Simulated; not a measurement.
**Single-point calculation, with input and output: TaO₃**

The run: single-point calculation of TaO₃ (P4mm, 4 atoms in the cell). Method and program: DFT PBE, scalar-relativistic, plane waves, PAW, spin-polarised.

The structure derives from a Materials Project entry. Figures and captions count atoms from 1; the log counts them from 0 in places.

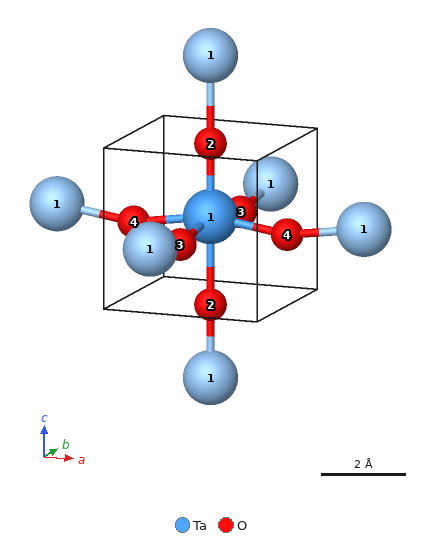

The structure (ball-and-stick view of the cell of the calculation, set on other vectors, seen slightly off an axis; neighbours outside the cell are drawn fainter; atoms are numbered from 1 in the order of the input).

## Input file
```yaml
crystal:
  lattice:
    - [3.956173693, 0.0, 0.0]
    - [0.0, 3.956173693, 0.0]
    - [0.0, 0.0, 3.956173693]
  atoms:
    - { symbol: Ta, position: [0.5133922842, 0.5, 0.5] }
    - { symbol: O, position: [-0.0333721516, 0.5, 0.5], spin: 0.35 }
    - { symbol: O, position: [0.4409530475, 0.5, 0.0], spin: 0.35 }
    - { symbol: O, position: [0.4409530475, 0.0, 0.5], spin: 0.35 }
basis:
  ecutwfc: 520.0
kpoints:
  mp_grid: { grid: [10, 10, 10] }
hamiltonian:
  xc: pbe
scf:
  occupations: { method: gaussian, width: 0.15 }
output:
  forces: true
  stress: true
  eigenvalues: true
  populations: true
  write_density: true
  write_potential: true
  elf: true
  volumetric_format: npy
magnetization:
  spin_polarized: true
```

Command:
```bash
dft run input.yaml --threads 4 --pin off --max-ram 8192MiB --backend cpu --events-out ev --progress --plain --runs-dir out
```

## Log
```
Engine: dft, aarch64-unknown-linux-gnu
Pseudopotentials: kind: paw
Pseudopotential: Ta, paw, valence charge 13, recommended cutoff 420 eV (normal), Ta.paw
Pseudopotential: O, paw, valence charge 6, recommended cutoff 420 eV (normal), O.paw
Functional definition: PBE
  parameter kappa = 0.804
  parameter beta = 0.06672455060314922
  exchange = pbe_x(kappa = kappa, mu = beta*pi^2/3)
  correlation = pbe_c(beta = beta)
Crystal: 4 atoms, lattice volume = 61.919 Å³
Basis set: ecut = 520 eV, 1743 PW (Γ), exchange–correlation on 60×60×60 points (8 copies of the dense FFT grid, shifted against one another)
Bands: 21, of which v1, the nominal top of the filled ones, is band 16 counted from 1 (15 counted from 0)
Symmetry: 8 space group operations
Space group: P4mm (ITA 99), of the structure as read, at distance tolerance 4.0e-5 Å
Magnetic group: BNS 99.163 (UNI 823), of the structure as read, at distance tolerance 4.0e-5 Å
k-points: 126 of 1000 (time reversal used)
Non-local potential: Ta, projectors of the file, l = 0: 3, l = 1: 2, l = 2: 2, l = 3: 1
Non-local potential: O, projectors of the file, l = 0: 2, l = 1: 2, l = 2: 1
PAW form: soft (Blöchl's): semilocal exchange-correlation on the pseudo side does not see the compensation charge
PAW one-centre angular grid: Ta, 590 points (default); XC on 64 Gauss nodes
PAW one-centre angular grid: O, 110 points (default); XC on 64 Gauss nodes
Initial density: superposition of atomic densities (chi_scale 0.1, normalization cell, long waves kept (reshape's long-wave potential 0.00 eV rms))
Starting moments: Σ|m| = 1.05 μB on 3 of 4 sites
Initial wavefunctions: pseudopotential atomic-orbital guess
Functional: x = pbe(κ = 0.804, μ = 0.2195149727645171), c = pbe(β = 0.06672455060314922)
SCF iter   1: F=—  HF=-11631.775018 eV  |F-HF|=—  |Δ(HF+E_count)|=         —  Δρ=3.54e-2 (↑3.48e-2 ↓3.54e-2)  dr2=2.94e0  dr2_m=8.80e-2  M=0.383 μB ∫|m|=0.500 μB  β_m=0.30  ethr=3.10e-3  ⟨swp⟩=5.3  Hψ=25411  notcnv=0
Mixer restart at iter 1: flushing history
preconditioner: auto → Kerker (q_TF=auto, 2.431 Å⁻¹)  [metal: Δε(μ)=0.010 eV  Ē_g=11.698 eV  σ=0.150 eV  W_gap=0.04  n_scr=18 (ndim 8)  ℏωp=22.6 eV  f_vac=0.128  D(μ)=2.43/eV (n_scr^D=18)]
spin=Collinear: Kerker preconditioning applied to the charge; magnetization (m = ρ↑ − ρ↓) channel mixes plain (no charge-response kernel on spin).
SCF iter   2: F=—  HF=-11632.649071 eV  |F-HF|=—  |Δ(HF+E_count)|=   8.74e-1  Δρ=2.58e-2 (↑1.92e-2 ↓2.58e-2)  dr2=1.15e0  dr2_m=3.74e-2  M=0.425 μB ∫|m|=0.535 μB  β_m=0.50  ethr=3.10e-3  ⟨swp⟩=2.0  Hψ=8316  notcnv=0  defer=191
SCF iter   3: F=—  HF=-11635.435921 eV  |F-HF|=—  |Δ(HF+E_count)|=    2.79e0  Δρ=1.08e-2 (↑1.04e-2 ↓1.08e-2)  dr2=2.96e-1  dr2_m=3.61e-3  M=0.539 μB ∫|m|=0.639 μB  β_m=0.74  ethr=3.10e-3  ⟨swp⟩=2.4  Hψ=8746  notcnv=0  defer=252
SCF iter   4: F=—  HF=-11635.953307 eV  |F-HF|=—  |Δ(HF+E_count)|=   5.17e-1  Δρ=7.55e-3 (↑7.55e-3 ↓5.06e-3)  dr2=5.16e-2  dr2_m=1.54e-2  M=0.742 μB ∫|m|=0.856 μB  β_m=0.87  ethr=9.56e-4  ⟨swp⟩=2.9  Hψ=10999  notcnv=0  defer=252
SCF iter   5: F=—  HF=-11635.967522 eV  |F-HF|=—  |Δ(HF+E_count)|=   1.42e-2  Δρ=2.89e-3 (↑1.95e-3 ↓2.89e-3)  dr2=7.65e-3  dr2_m=2.63e-3  M=0.909 μB ∫|m|=1.068 μB  β_m=0.94  ethr=1.66e-4  ⟨swp⟩=2.2  Hψ=8948  notcnv=0  defer=252
SCF iter   6: F=—  HF=-11635.973042 eV  |F-HF|=—  |Δ(HF+E_count)|=   5.52e-3  Δρ=6.22e-4 (↑6.22e-4 ↓6.08e-4)  dr2=1.59e-3  dr2_m=1.37e-5  M=0.934 μB ∫|m|=1.112 μB  β_m=0.97  ethr=2.47e-5  ⟨swp⟩=2.2  Hψ=8197  notcnv=0  defer=252
SCF iter   7: F=—  HF=-11635.974699 eV  |F-HF|=—  |Δ(HF+E_count)|=   1.66e-3  Δρ=3.66e-4 (↑3.59e-4 ↓3.66e-4)  dr2=3.51e-4  dr2_m=1.57e-5  M=0.933 μB ∫|m|=1.113 μB  β_m=0.98  ethr=5.14e-6  ⟨swp⟩=2.1  Hψ=7706  notcnv=0  defer=252
SCF iter   8: F=—  HF=-11635.975090 eV  |F-HF|=—  |Δ(HF+E_count)|=   3.91e-4  Δρ=1.64e-4 (↑1.64e-4 ↓1.18e-4)  dr2=3.45e-5  dr2_m=4.33e-6  M=0.931 μB ∫|m|=1.110 μB  β_m=0.99  ethr=1.13e-6  ⟨swp⟩=2.0  Hψ=8057  notcnv=0  defer=252
SCF iter   9: F=—  HF=-11635.975094 eV  |F-HF|=—  |Δ(HF+E_count)|=   3.72e-6  Δρ=3.50e-5 (↑3.48e-5 ↓3.50e-5)  dr2=1.85e-6  dr2_m=1.43e-7  M=0.931 μB ∫|m|=1.109 μB  β_m=1.00  ethr=1.11e-7  ⟨swp⟩=2.1  Hψ=8670  notcnv=0  defer=252
SCF iter  10: F=—  HF=-11635.975095 eV  |F-HF|=—  |Δ(HF+E_count)|=   1.77e-6  Δρ=2.87e-5 (↑8.41e-6 ↓2.87e-5)  dr2=3.55e-7  dr2_m=1.27e-7  M=0.931 μB ∫|m|=1.109 μB  β_m=1.00  ethr=5.96e-9  ⟨swp⟩=2.1  Hψ=7769  notcnv=0  defer=252
SCF iter  11: F=—  HF=-11635.975096 eV  |F-HF|=—  |Δ(HF+E_count)|=   2.11e-7  Δρ=1.27e-5 (↑1.27e-5 ↓4.98e-6)  dr2=6.19e-8  dr2_m=3.67e-8  M=0.931 μB ∫|m|=1.109 μB  β_m=1.00  ethr=1.14e-9  ⟨swp⟩=2.0  Hψ=8137  notcnv=0  defer=252
SCF iter  12: F=—  HF=-11635.975096 eV  |F-HF|=—  |Δ(HF+E_count)|=   1.89e-8  Δρ=1.99e-6 (↑1.99e-6 ↓1.65e-6)  dr2=5.82e-9  dr2_m=2.14e-10  M=0.931 μB ∫|m|=1.109 μB  β_m=1.00  ethr=2.00e-10  ⟨swp⟩=2.2  Hψ=7909  notcnv=0  defer=252
SCF iter  13: F=-11635.975096 eV  HF=-11635.975096 eV  |F-HF|=2.62e-9  |Δ(HF+E_count)|=   5.21e-9  Δρ=1.36e-6 (↑8.40e-7 ↓1.36e-6)  dr2=3.57e-9  dr2_m=1.16e-10  M=0.931 μB ∫|m|=1.109 μB  ethr=1.88e-11  ⟨swp⟩=10.6  Hψ=32431  notcnv=0
SCF 1 converged in 13 iterations: F = -11635.975096 eV  dr2 = 3.57e-9
  greatest PAW one-centre occupation: 0.999 electrons in one spin orbital (limit 2), on the Ta atom at site 0 (counted from 0), in its partial waves of l = 0
```

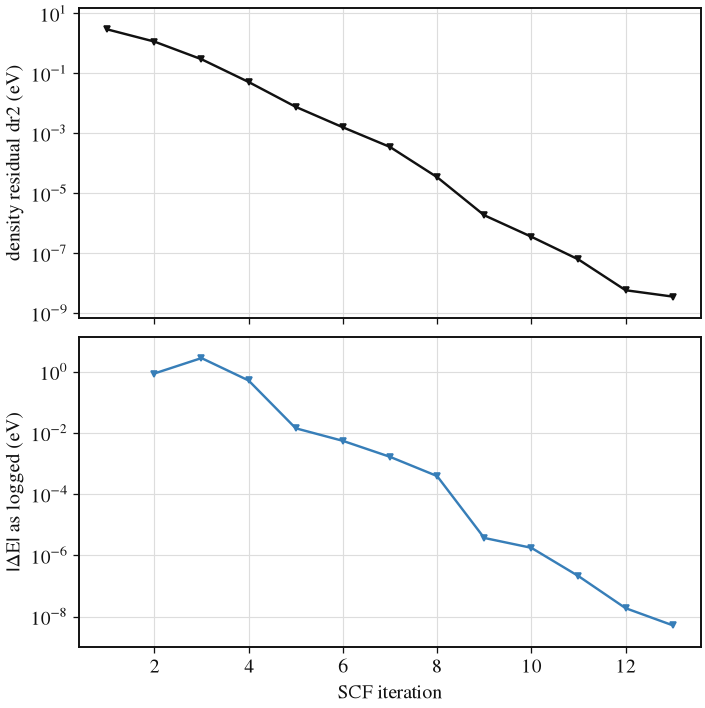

Convergence of the self-consistent field: density residual dr2 and size of the energy change against the SCF iteration. The residual falls at every step.

```
SCF converged after 13 iterations
Magnetization: 0.9309 μB (15.9655 up, 15.0345 down)
Absolute magnetization: 1.1087 μB (∫|ρ↑−ρ↓|, with the PAW one-centre terms)
Spin contamination: 0.0065 ħ² per cell (⟨S²⟩ above its minimum at these occupations)
Per-site moments (μB) at R_I (Å): [(-0.028697635278864687, 0.7396449290257717), (0.19371474910051245, 0.7396449290257717), (0.35084763186575496, 0.8244797694984916), (0.35084763186575524, 0.8244797694984916)]
Free energy (F): -11635.975096 eV
Harris-Foulkes:  -11635.975096 eV  (|F-HF|=2.62e-9)
Internal energy: -11635.949616 eV  (E = F + TS)
E sigma→0 (E₀):  -11635.962356 eV
Entropy (-TS):   -0.025480 eV (-6.370 meV/atom)
Fermi energy:    4.006109 eV
--- Per-component energies (eV) ---
  E_band       = -346.171534
  E_kinetic    = 881.460084
  E_local      = -2564.215601  (includes V_loc(G=0)·N_el)
  E_nonlocal   = 159.823772
  E_hartree    = 938.652673
  E_xc         = -435.655816
  E_vxc        = -480.688994  (∫ρ·V_xc dr)
  E_paw        = -8870.686742  (= ΣΔE_a)
  E_vpaw       = -219.858635  (= ΣTr[D̂ρ^β])
  E_aug_tail   = 0.002357  (compensation charges beyond the density's cutoff)
  E_ewald      = -1745.330342
  E_smearing   = -0.025480  (= −TS)
  E_closure    = 0.000000  (closes the sum)
  Σ components = -11635.975096   (vs F -11635.975096, Δ=0.00e0)
--- Forces (eV/Å), atoms counted from 1 ---
  atom   1  Ta    -2.52465567    -0.00000000     0.00000000
  atom   2  O      1.52616889    -0.00000000     0.00000000
  atom   3  O      0.49923397    -0.00000000     0.00000000
  atom   4  O      0.49923397    -0.00000000     0.00000000
  max |Σ_I F_I| component: 1.88e-5 eV/Å
--- Stress (GPa, compression-positive) ---
        9.749240       0.000000       0.000000
        0.000000      -2.731437       0.000000
        0.000000       0.000000      -2.731437
  P = ⅓ Tr σ = 1.4288 GPa (14.288 kbar)
--- Band table (eV; the first three rows and the last of 252) ---
  k-point 0 ↑: bands = ["-62.8311", "-29.5063", "-29.3585", "-29.3585", "-13.5015", "-12.8045", "-12.6790", "1.5301", "1.5301", "1.8212", "2.6231", "2.6231", "2.9320", "3.1427", "3.1427", "3.1786", "7.2192", "8.4012", "8.4012", "10.6151", "11.5643"]
  k-point 1 ↑: bands = ["-62.8310", "-29.5059", "-29.3681", "-29.3581", "-13.4583", "-12.7697", "-12.6652", "1.2622", "1.5335", "1.8427", "2.4808", "2.6255", "2.9286", "2.9965", "3.0470", "3.2729", "7.4538", "8.3333", "8.4101", "10.7800", "11.8419"]
  k-point 2 ↑: bands = ["-62.8309", "-29.5050", "-29.3930", "-29.3572", "-13.3658", "-12.7159", "-12.5625", "0.6219", "1.5443", "1.8501", "2.2861", "2.6313", "2.6660", "2.8286", "2.9552", "3.2219", "8.0149", "8.4425", "8.4678", "11.1607", "12.1167"]
  k-point 125 ↓: bands = ["-62.8673", "-29.6337", "-29.4990", "-29.4990", "-11.3486", "-11.3486", "-11.3440", "-0.9814", "-0.7056", "-0.6643", "0.4364", "0.4364", "0.5100", "4.6044", "4.6044", "4.8175", "10.6971", "11.1317", "11.1317", "14.0541", "15.4547"]
--- Löwdin populations: 4 sites ---
  site symbol       q [e]    m [muB]
     0     Ta     11.2398    -0.1220
     1      O      6.5346     0.2369
     2      O      6.5470     0.4109
     3      O      6.5470     0.4109
  spilling = 0.004242 (of n_electrons = 31.000000)
```

## File populations.tsv
```
# site	symbol	l	j	q_up	q_dn
# orbitals = lowdin
# n_electrons = 31.000000
# spilling = 0.004242
0	Ta	0_5S	-	0.987836	0.987688
0	Ta	0_6S	-	0.218432	0.226135
0	Ta	1_5P	-	2.989867	2.989375
0	Ta	2_5D	-	1.362767	1.477700
1	O	0_2S	-	0.879503	0.876632
1	O	1_2P	-	2.506243	2.272233
2	O	0_2S	-	0.887195	0.882030
2	O	1_2P	-	2.591789	2.186029
3	O	0_2S	-	0.887195	0.882030
3	O	1_2P	-	2.591789	2.186029
```

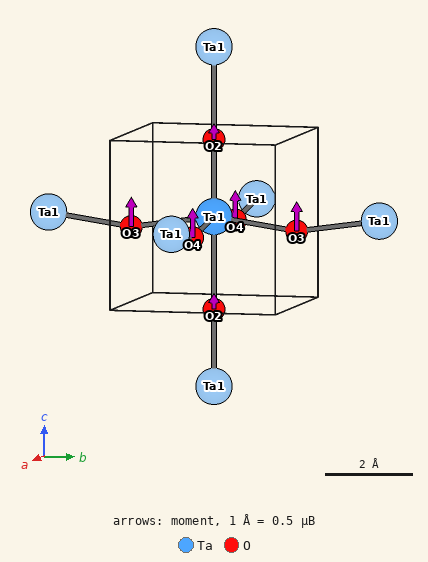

Magnetic moments of the sites as pink arrows (ball-and-stick view of the cell of the calculation, set on other vectors, seen slightly off an axis; neighbours outside the cell are drawn fainter; atoms are numbered from 1 in the order of the input); small moments hardly show. The run is collinear, so the axis drawn is arbitrary. Site moments: O3, O4 (0.35 μB); O2 (0.19 μB). They are counted near the atoms and needn't add up to the moment of the cell.

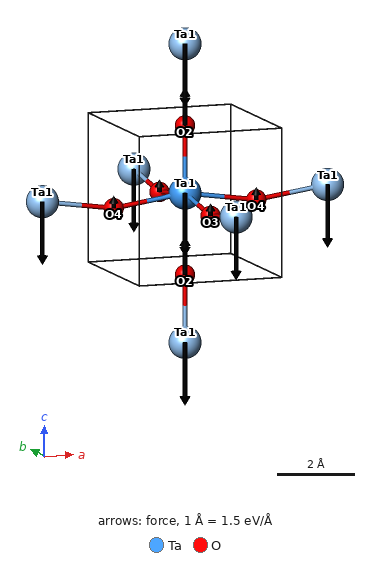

Forces on the atoms as black arrows (ball-and-stick view of the cell of the calculation, set on other vectors, seen slightly off an axis; neighbours outside the cell are drawn fainter; atoms are numbered from 1 in the order of the input). The largest act on Ta1 (2.52 eV/Å); O2 (1.53 eV/Å). The geometry is not a stationary point of this energy.

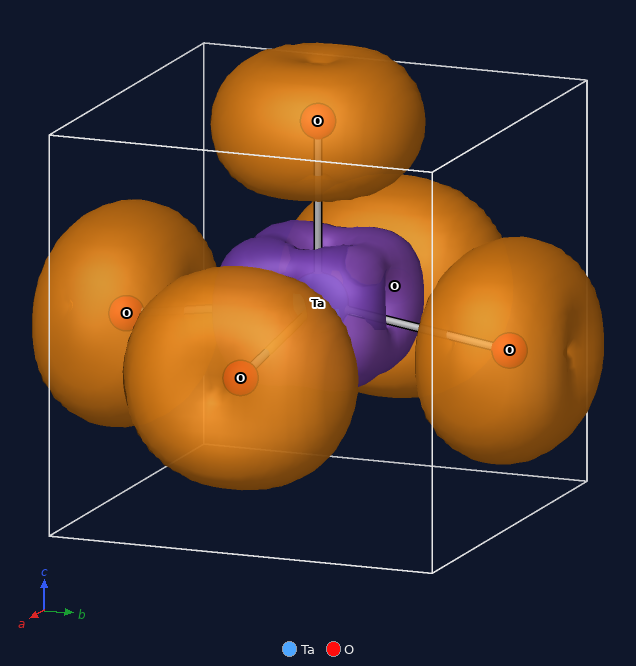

Isosurfaces of the magnetisation density (up minus down) at +0.01 (orange) and −0.01 e/Å³ (purple), seen slightly off an axis. Sticks mark near contacts. The outline is the cell set on symmetry axes. The cell of the calculation (4 atoms) carries 0.9 μB net. In a PAW calculation such maps are meaningful between the atoms, not at the nuclei.

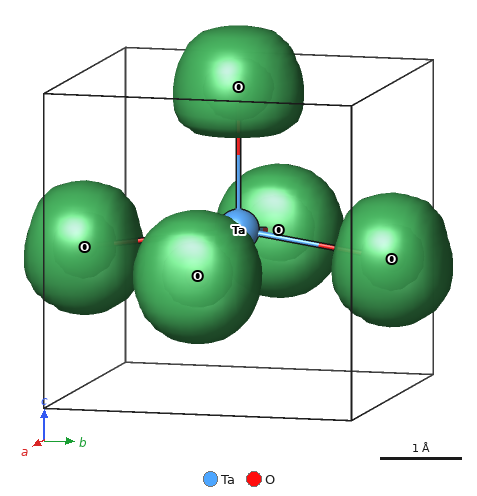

Isosurface of the electron localisation function at 0.75 (green), seen slightly off an axis. Core shells and regions of very low density are left out. Sticks mark near contacts. The outline is the cell set on symmetry axes. Along the contacts the grid gives the following. Ta–O (1.79 Å): the ELF peaks at about 0.80 in the valence shell of O, 0.5 Å from its nucleus, and drops to about 0.30 between the two atoms; a polar contact without a shared pair, in a metal. Ta–O (2.00 Å): the ELF peaks at about 0.85 in the valence shell of O, 0.6 Å from its nucleus, and drops to about 0.20 between the two atoms; no shared pair; the contact is polar.

## Key numbers

```csv
quantity,value
outcome,converged
space group (tolerance 0.01 Å),P4mm (99)
electrons treated,31
free energy,−11635.9751 eV
Fermi energy,4.006 eV
gap on the k-point mesh,none (metallic)
net moment of the cell,0.93 μB
integrated absolute moment,1.11 μB
pressure,1.43 GPa
largest force (length of the vector),2.525 eV/Å
hardware,"4 threads of Arm Neoverse V1, 24 GiB of memory available, shared host"
wall time,21 s (CPU time 81 s)
peak memory,0.71 GiB
```

## Remarks

Spin–orbit coupling is left out, which matters for Ta.
